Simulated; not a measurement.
# Run report: CoSn2, geometry relaxation (part 1 of 2)

The run: geometry relaxation of CoSn2 (6 atoms in the cell). Method and program: DFT PBE, scalar-relativistic, plane waves, PAW, no spin polarisation.

The structure derives from an entry of the Crystallography Open Database. It belongs to a series of runs on one base structure; here: volume × 0.97, shape and atoms relaxed. Figures and captions count atoms from 1; the log counts them from 0 in places.

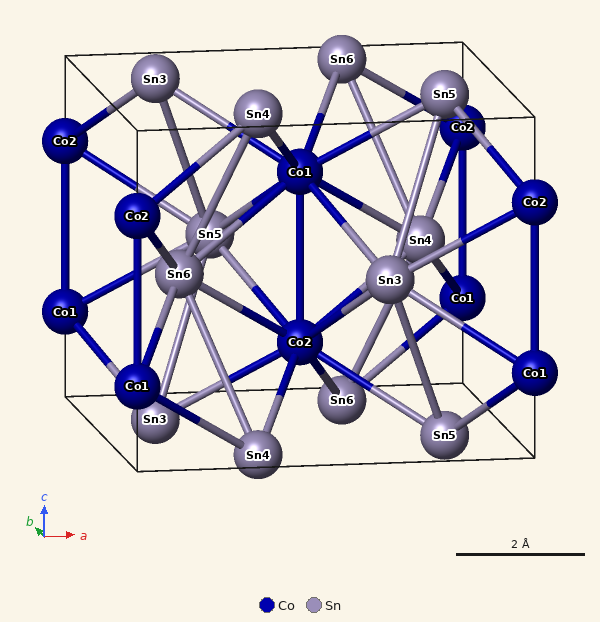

Fig. 1: The starting structure (ball-and-stick view of the cell 2 times as large as that of the calculation, set on its symmetry axes, seen slightly off an axis; atoms are numbered from 1 in the order of the input).

The input:
```yaml
crystal:
  lattice:
    - [-3.1580422851, 3.1580422851, 2.7133910662]
    - [3.1580422851, -3.1580422851, 2.7133910662]
    - [3.1580422851, 3.1580422851, -2.7133910662]
  atoms:
    - { symbol: Co, position: [0.25, 0.25, 0.0] }
    - { symbol: Co, position: [0.75, 0.75, 0.0] }
    - { symbol: Sn, position: [0.6661601447, 0.1661601447, 0.8323202895] }
    - { symbol: Sn, position: [0.1661601447, 0.3338398553, 0.5] }
    - { symbol: Sn, position: [0.3338398553, 0.8338398553, 0.1676797105] }
    - { symbol: Sn, position: [0.8338398553, 0.6661601447, 0.5] }
basis:
  ecutwfc: 420
kpoints:
  mp_grid: { grid: [8, 8, 8] }
hamiltonian:
  xc: pbe
scf:
  occupations: { method: gaussian, width: 0.1 }
output:
  forces: true
  stress: true
  eigenvalues: true
relax:
  adjacent_minimum: "off"
  f_tol: 0.01
  max_steps: 30
  cell: { stress_tol: 0.1, fix: [volume] }
```

Hardware: 1 thread of AMD EPYC (Zen 3), 64 GiB of memory available, shared host.

Launch command:
```bash
dft run input.yaml --threads 1 --pin off --max-ram 2560MiB --backend cpu --events-out ev --progress --plain --runs-dir out
```

The program's output:
```
Engine: dft, x86_64-unknown-linux-gnu
Pseudopotentials: kind: paw
Pseudopotential: Co, paw, valence charge 17, recommended cutoff 420 eV (normal), Co.paw
Pseudopotential: Sn, paw, valence charge 14, recommended cutoff 420 eV (normal), Sn.paw
Functional definition: PBE
  parameter kappa = 0.804
  parameter beta = 0.06672455060314922
  exchange = pbe_x(kappa = kappa, mu = beta*pi^2/3)
  correlation = pbe_c(beta = beta)
Crystal: 6 atoms, lattice volume = 108.245 Å³
Basis set: ecut = 420 eV, 2113 PW (Γ), exchange–correlation on 72×72×72 points (8 copies of the dense FFT grid, shifted against one another)
Bands: 54, of which v1, the nominal top of the filled ones, is band 45 counted from 1 (44 counted from 0)
Symmetry: 16 space group operations
Space group: I4/mcm (ITA 140), of the structure as read, at distance tolerance 4.8e-5 Å
k-points: 59 of 512
Non-local potential: Co, projectors of the file, l = 0: 3, l = 1: 2, l = 2: 3, l = 3: 1
Non-local potential: Sn, projectors of the file, l = 0: 2, l = 1: 2, l = 2: 2, l = 3: 2
PAW form: soft (Blöchl's): semilocal exchange-correlation on the pseudo side does not see the compensation charge
PAW one-centre angular grid: Co, 590 points (default); XC on 64 Gauss nodes
PAW one-centre angular grid: Sn, 590 points (default); XC on 64 Gauss nodes
Initial density: superposition of atomic densities (neutral atoms: chi_scale 0, normalization atom), corrected by the library's trained network
Initial wavefunctions: pseudopotential atomic-orbital guess
Functional: x = pbe(κ = 0.804, μ = 0.2195149727645171), c = pbe(β = 0.06672455060314922)
SCF iter   1: F=—  HF=-34349.380236 eV  |F-HF|=—  |Δ(HF+E_count)|=         —  Δρ=1.15e-2  dr2=1.31e-1  ethr=1.77e-3  ⟨swp⟩=7.1  Hψ=12915  notcnv=0  defer=17
preconditioner: auto → Kerker (q_TF=auto, 2.646 Å⁻¹)  [metal: Δε(μ)=0.008 eV  Ē_g=16.253 eV  σ=0.100 eV  W_gap=0.04  n_scr=34 (ndim 8)  ℏωp=30.7 eV  f_vac=0.000  D(μ)=3.24/eV (n_scr^D=18)]
SCF iter   2: F=—  HF=-34349.373751 eV  |F-HF|=—  |Δ(HF+E_count)|=   6.49e-3  Δρ=4.41e-3  dr2=2.67e-2  ethr=1.45e-4  ⟨swp⟩=1.1  Hψ=3724  notcnv=0  defer=20
SCF iter   3: F=—  HF=-34349.372051 eV  |F-HF|=—  |Δ(HF+E_count)|=   1.70e-3  Δρ=9.47e-4  dr2=2.01e-3  ethr=2.96e-5  ⟨swp⟩=1.2  Hψ=3019  notcnv=0  defer=20
SCF iter   4: F=—  HF=-34349.371969 eV  |F-HF|=—  |Δ(HF+E_count)|=   8.22e-5  Δρ=3.32e-4  dr2=9.01e-5  ethr=2.24e-6  ⟨swp⟩=2.0  Hψ=3453  notcnv=0  defer=20
SCF iter   5: F=—  HF=-34349.371957 eV  |F-HF|=—  |Δ(HF+E_count)|=   1.26e-5  Δρ=1.22e-4  dr2=1.44e-5  ethr=1.00e-7  ⟨swp⟩=2.2  Hψ=5619  notcnv=0  defer=20
SCF iter   6: F=—  HF=-34349.371955 eV  |F-HF|=—  |Δ(HF+E_count)|=   1.52e-6  Δρ=3.36e-5  dr2=1.77e-6  ethr=1.60e-8  ⟨swp⟩=1.4  Hψ=3153  notcnv=0  defer=20
SCF iter   7: F=—  HF=-34349.371955 eV  |F-HF|=—  |Δ(HF+E_count)|=   2.79e-7  Δρ=1.29e-5  dr2=1.39e-7  ethr=1.97e-9  ⟨swp⟩=2.0  Hψ=3963  notcnv=0  defer=20
SCF iter   8: F=-34349.371955 eV  HF=-34349.371955 eV  |F-HF|=6.81e-9  |Δ(HF+E_count)|=   4.53e-9  Δρ=3.48e-6  dr2=1.28e-8  ethr=1.11e-10  ⟨swp⟩=8.5  Hψ=12206  notcnv=0
SCF 1 converged in 8 iterations: F = -34349.371955 eV  dr2 = 1.28e-8
  greatest PAW one-centre occupation: 1.001 electrons in one spin orbital (limit 2), on the Co atom at site 1 (counted from 0), in its partial waves of l = 1
relax step   1: F+E_penalty+E_count = -34349.37195482 eV  Δ(F+E_penalty+E_count) = +0.000e0 eV  max|allowed force component| = 1.828e-2 eV/Å  Δτ_max = 0.0000 Å  P = +3.353 GPa  Ω = 108.245 Å³  fix = [volume]  reactions: volume +3.353 GPa  (8 SCF iters, dr2 threshold 1.00e-7 eV, accepted)
Initial density: handed on by an earlier stage of this run
Initial wavefunctions: those handed on with the density
iter 1 solved again at ethr=7.52e-7 eV; its pass at ethr=3.10e-3 eV (dr2=6.77e-4 eV) is discarded
SCF iter   1: F=—  HF=-34349.371135 eV  |F-HF|=—  |Δ(HF+E_count)|=         —  Δρ=9.87e-4  dr2=7.20e-4  ethr=7.52e-7  ⟨swp⟩=2.6  Hψ=14240  notcnv=0
preconditioner: auto → Kerker (q_TF=auto, 2.646 Å⁻¹)  [metal: Δε(μ)=0.017 eV  Ē_g=16.256 eV  σ=0.100 eV  W_gap=0.10  n_scr=34 (ndim 8)  ℏωp=30.7 eV  f_vac=0.000  D(μ)=3.21/eV (n_scr^D=16)]
SCF iter   2: F=—  HF=-34349.371078 eV  |F-HF|=—  |Δ(HF+E_count)|=   5.76e-5  Δρ=4.56e-4  dr2=1.78e-4  ethr=7.52e-7  ⟨swp⟩=1.0  Hψ=3187  notcnv=0
SCF iter   3: F=—  HF=-34349.371058 eV  |F-HF|=—  |Δ(HF+E_count)|=   1.92e-5  Δρ=1.04e-4  dr2=1.54e-5  ethr=1.98e-7  ⟨swp⟩=1.0  Hψ=3186  notcnv=0
SCF iter   4: F=—  HF=-34349.371047 eV  |F-HF|=—  |Δ(HF+E_count)|=   1.19e-5  Δρ=3.11e-5  dr2=7.14e-7  ethr=1.71e-8  ⟨swp⟩=1.5  Hψ=3236  notcnv=0
SCF iter   5: F=—  HF=-34349.371046 eV  |F-HF|=—  |Δ(HF+E_count)|=   1.05e-7  Δρ=1.20e-5  dr2=1.21e-7  ethr=7.93e-10  ⟨swp⟩=2.0  Hψ=5838  notcnv=0
SCF iter   6: F=-34349.371046 eV  HF=-34349.371046 eV  |F-HF|=3.46e-9  |Δ(HF+E_count)|=   1.05e-8  Δρ=2.13e-6  dr2=7.27e-9  ethr=2.32e-11  ⟨swp⟩=5.3  Hψ=10956  notcnv=0
SCF 2 converged in 6 iterations: F = -34349.371046 eV  dr2 = 7.27e-9
relax step   2: F+E_penalty+E_count = -34349.37104639 eV  Δ(F+E_penalty+E_count) = +9.084e-4 eV  max|allowed force component| = 5.372e-2 eV/Å  Δτ_max = 0.0098 Å  P = +3.302 GPa  Ω = 108.245 Å³  energy of the carried Pulay correction = +2.827e-15 eV  fix = [volume]  (6 SCF iters, dr2 threshold 2.09e-8 eV, rejected (line search))
iter 1 solved again at ethr=3.98e-7 eV; its pass at ethr=3.10e-3 eV (dr2=3.59e-4 eV) is discarded
SCF iter   1: F=—  HF=-34349.372161 eV  |F-HF|=—  |Δ(HF+E_count)|=         —  Δρ=6.87e-4  dr2=3.47e-4  ethr=3.98e-7  ⟨swp⟩=2.0  Hψ=12313  notcnv=0
preconditioner: auto → Kerker (q_TF=auto, 2.646 Å⁻¹)  [metal: Δε(μ)=0.009 eV  Ē_g=16.256 eV  σ=0.100 eV  W_gap=0.05  n_scr=34 (ndim 8)  ℏωp=30.7 eV  f_vac=0.000  D(μ)=3.19/eV (n_scr^D=16)]
SCF iter   2: F=—  HF=-34349.372136 eV  |F-HF|=—  |Δ(HF+E_count)|=   2.51e-5  Δρ=3.24e-4  dr2=8.84e-5  ethr=3.86e-7  ⟨swp⟩=1.0  Hψ=3186  notcnv=0
SCF iter   3: F=—  HF=-34349.372130 eV  |F-HF|=—  |Δ(HF+E_count)|=   6.20e-6  Δρ=6.57e-5  dr2=6.56e-6  ethr=9.82e-8  ⟨swp⟩=1.0  Hψ=3186  notcnv=0
SCF iter   4: F=—  HF=-34349.372120 eV  |F-HF|=—  |Δ(HF+E_count)|=   1.02e-5  Δρ=1.96e-5  dr2=2.95e-7  ethr=7.29e-9  ⟨swp⟩=1.7  Hψ=3262  notcnv=0
SCF iter   5: F=—  HF=-34349.372119 eV  |F-HF|=—  |Δ(HF+E_count)|=   4.57e-8  Δρ=5.94e-6  dr2=3.24e-8  ethr=3.28e-10  ⟨swp⟩=2.1  Hψ=5789  notcnv=0
SCF iter   6: F=—  HF=-34349.372119 eV  |F-HF|=—  |Δ(HF+E_count)|=   3.17e-9  Δρ=1.30e-6  dr2=3.18e-9  ethr=3.60e-11  ⟨swp⟩=2.3  Hψ=5582  notcnv=0
SCF iter   7: F=—  HF=-34349.372119 eV  |F-HF|=—  |Δ(HF+E_count)|=  3.42e-10  Δρ=8.79e-7  dr2=9.43e-10  ethr=3.54e-12  ⟨swp⟩=2.5  Hψ=5901  notcnv=0
SCF iter   8: F=-34349.372119 eV  HF=-34349.372119 eV  |F-HF|=1.46e-11  |Δ(HF+E_count)|=  5.82e-11  Δρ=2.41e-7  dr2=4.52e-11  ethr=1.00e-12  ⟨swp⟩=3.1  Hψ=11455  notcnv=0
SCF 3 converged in 8 iterations: F = -34349.372119 eV  dr2 = 4.52e-11
relax step   3: F+E_penalty+E_count = -34349.37211949 eV  Δ(F+E_penalty+E_count) = -1.647e-4 eV  max|allowed force component| = 4.415e-4 eV/Å  Δτ_max = 0.0026 Å  P = +3.336 GPa  Ω = 108.245 Å³  energy of the carried Pulay correction = +1.484e-15 eV  fix = [volume]  reactions: volume +3.336 GPa  (8 SCF iters, accepted)
Initial wavefunctions: pseudopotential atomic-orbital guess (no wavefunctions were taken with the density)
iter 1 solved again at ethr=3.66e-8 eV; its pass at ethr=3.10e-3 eV (dr2=3.30e-5 eV) is discarded
SCF iter   1: F=—  HF=-34349.372089 eV  |F-HF|=—  |Δ(HF+E_count)|=         —  Δρ=7.44e-5  dr2=1.23e-7  ethr=3.66e-8  ⟨swp⟩=3.6  Hψ=21944  notcnv=0
SCF iter   2: F=—  HF=-34349.372110 eV  |F-HF|=—  |Δ(HF+E_count)|=   2.03e-5  Δρ=3.78e-5  dr2=3.19e-8  ethr=1.37e-10  ⟨swp⟩=2.1  Hψ=4229  notcnv=0
iter 3 did not close the SCF: its close was put off for the readings that it lacked (scf_convergence_deferred on its scf_iter line)
SCF iter   3: F=-34349.372115 eV  HF=-34349.372115 eV  |F-HF|=1.60e-10  |Δ(HF+E_count)|=   5.48e-6  Δρ=5.21e-7  dr2=1.76e-10  ethr=3.54e-11  ⟨swp⟩=1.0  Hψ=3186  notcnv=0
iter 4 did not close the SCF: its close was put off for the readings that it lacked (scf_convergence_deferred on its scf_iter line)
SCF iter   4: F=-34349.372115 eV  HF=-34349.372115 eV  |F-HF|=1.46e-11  |Δ(HF+E_count)|=  1.46e-11  Δρ=1.45e-7  dr2=1.40e-11  ethr=1.00e-12  ⟨swp⟩=1.4  Hψ=3236  notcnv=0
iter 5 did not close the SCF: its close was put off for the readings that it lacked (scf_convergence_deferred on its scf_iter line)
SCF iter   5: F=-34349.372115 eV  HF=-34349.372115 eV  |F-HF|=0.00e0  |Δ(HF+E_count)|=    0.00e0  Δρ=2.53e-8  dr2=6.91e-13  ethr=1.00e-12  ⟨swp⟩=1.0  Hψ=3186  notcnv=0
iter 6 did not close the SCF: its close was put off for the readings that it lacked (scf_convergence_deferred on its scf_iter line)
SCF iter   6: F=-34349.372115 eV  HF=-34349.372115 eV  |F-HF|=0.00e0  |Δ(HF+E_count)|=    0.00e0  Δρ=5.62e-9  dr2=3.00e-14  ethr=1.00e-12  ⟨swp⟩=1.0  Hψ=3186  notcnv=0
SCF iter   7: F=-34349.372115 eV  HF=-34349.372115 eV  |F-HF|=0.00e0  |Δ(HF+E_count)|=    0.00e0  Δρ=1.86e-9  dr2=5.18e-15  ethr=1.00e-12  ⟨swp⟩=2.2  Hψ=7367  notcnv=0
SCF 4 converged in 7 iterations: F = -34349.372115 eV  dr2 = 5.18e-15
relax step   4: F+E_penalty+E_count = -34349.37211508 eV  Δ(F+E_penalty+E_count) = +4.408e-6 eV  max|allowed force component| = 4.411e-4 eV/Å  Δτ_max = 0.0000 Å  P = +3.336 GPa  Ω = 108.245 Å³  fix = [volume]  reactions: volume +3.336 GPa  stress off target by 1.64e-4 GPa on what of the cell is left free  SCF on the basis re-selected at this cell (its energy is not comparable with the rows above)  (7 SCF iters)
```

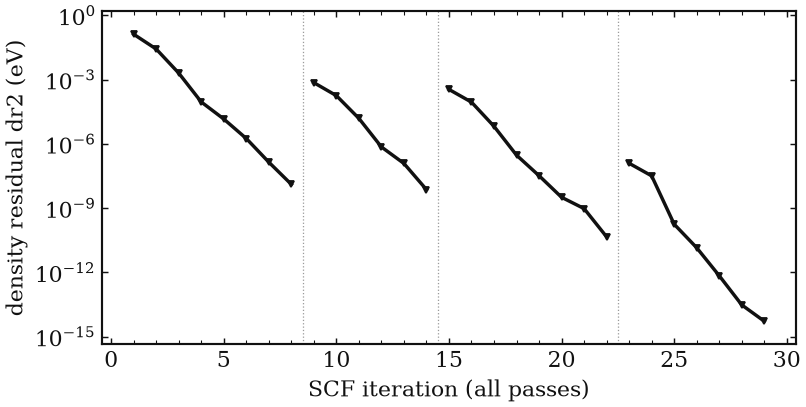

Fig. 2: Convergence of the self-consistent field: density residual dr2 against the SCF iteration. The dotted lines part the SCF passes of the relaxation: geometry steps, rejected trials and re-solves on a re-selected basis. The passes take 8, 6, 8 and 7 iterations.

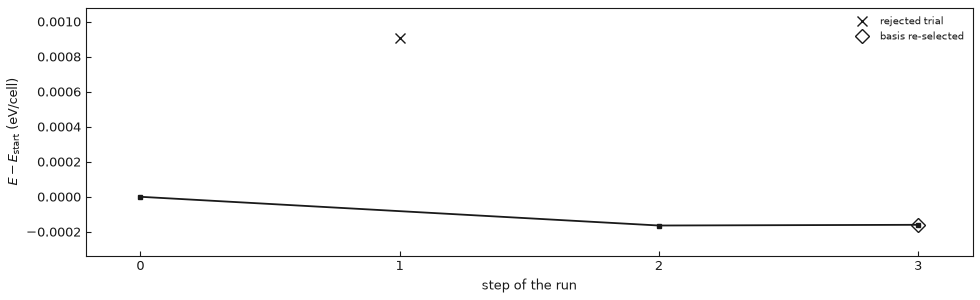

Fig. 3: Progress of the relaxation, step by step (the first geometry is step 0 here and step 1 in the log). Over 2 geometry steps the energy falls by 0.2 meV per cell of the calculation. The largest force component goes from 0.018 to 0.00044 eV/Å. Pressure: 3.35 GPa at the start and 3.34 GPa at the end. The line search rejected the trial step at point 1 (counted from 0) and went back. The atoms keep their places relative to the cell (all moves are under 0.005 Å). A last SCF at the same geometry on a re-selected plane-wave basis shifts the energy by +0.0 meV per cell of the calculation.

The PBE fixed-volume relaxation behind this (6 atoms in its input) took 2.7 min (wall time) on one thread of AMD EPYC 7R43 (Zen 3). The machine was shared, and the program was a development build.
